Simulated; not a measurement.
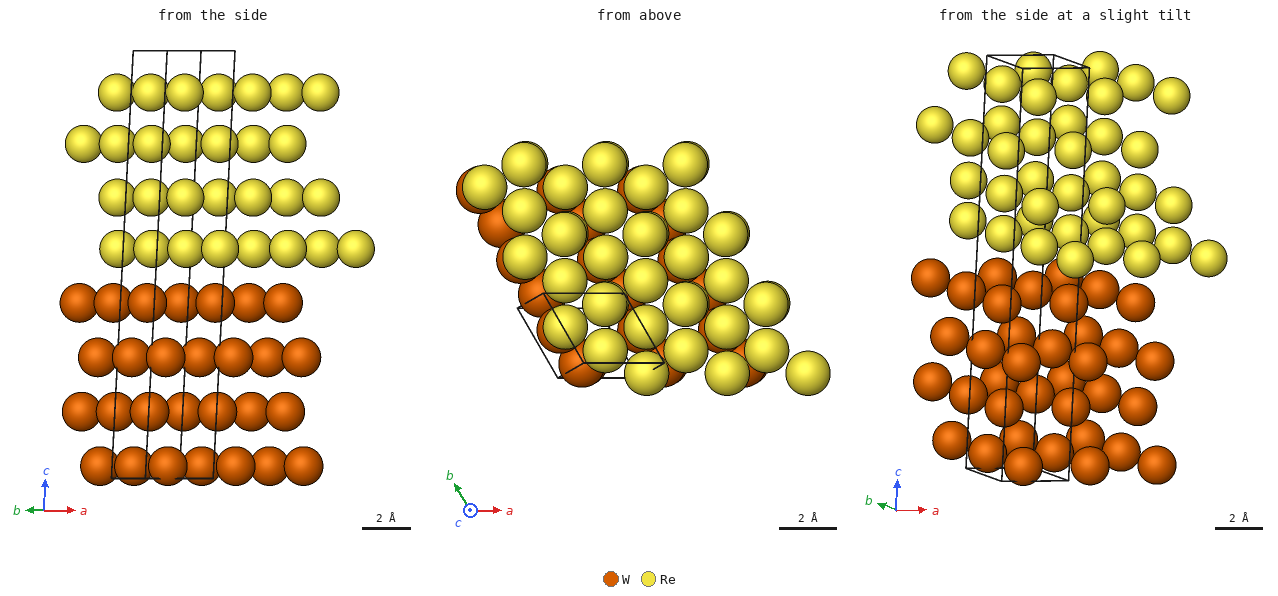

A spheres-only picture of a periodic stack of two materials, seen from the side, from above and from the side at a slight tilt; the box is the simulation cell in a reduced setting, and 3×3 cells are drawn in the plane (a layer on the cell's face shows at both ends).

Q: Name the layers and the planes on which they meet.

A: W (1 1 1) (Fm-3m, 4 atoms) and Re (1 1 1) (Fm-3m, 4 atoms).

Q: Give the in-plane cell and the period of the stack.

A: The in-plane vectors are 2.85 and 2.85 Å long, those of W, to which Re is strained; the stack repeats after 18.0 Å.

The atoms and the stacking vector were relaxed with the program, DFT PBE, scalar-relativistic, plane waves, PAW, the in-plane cell held. The two parents, named as they started, are listed structures, not always the stable forms, and thin layers can change their stacking on relaxation.

Cost: the PBE cell relaxation behind this (8 atoms in its input) took 11 min of wall time on one thread of Arm Neoverse V2, with a peak memory of 0.79 GiB. The host was shared with other jobs. The program was a development build.
